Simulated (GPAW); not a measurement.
# NaF: electron bands

Villiaumite (NaF) in the cubic space group Fm3̄m, a = 4.620 Å. The bands below were calculated in GPAW with the PBE functional (a plane-wave cutoff of 600 eV). Dots are the computed points. Zero is the top of the valence band.

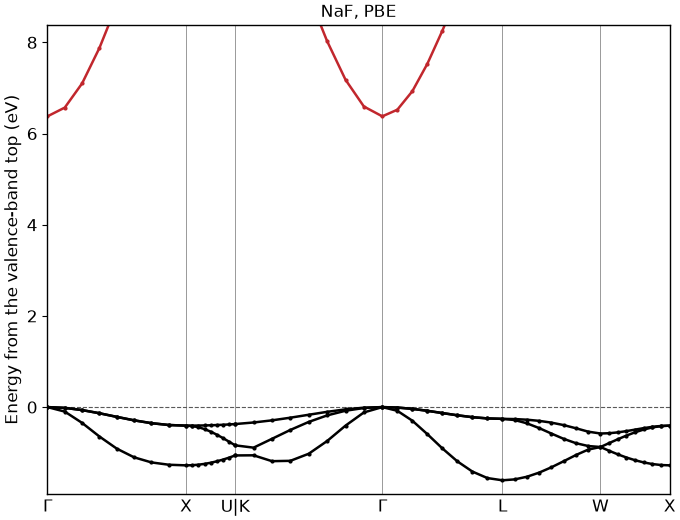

**Where on the path is the highest filled state?** At Γ.

**Where is the bottom of the conduction band?** At Γ.

**Is the gap on this path direct, and how large is it?** Direct, 6.38 eV.

Gaps from PBE tend to fall short of measured ones, often by a third or more.

Wall times in the study that this comes from, which may hold more runs than are used here (GPAW, PBE, NaF, 2 atoms, cutoff 600 eV), all on 4 MPI ranks of Intel Xeon 6975P-C (Granite Rapids), shared host:

| run | k-mesh | wall time |
| --- | --- | --- |
| SCF | 8×8×8 | 7.3 s |
| bands | – | 7.5 s |

Each time is that of one step. Some steps read the files of earlier runs, which need not all be listed here.
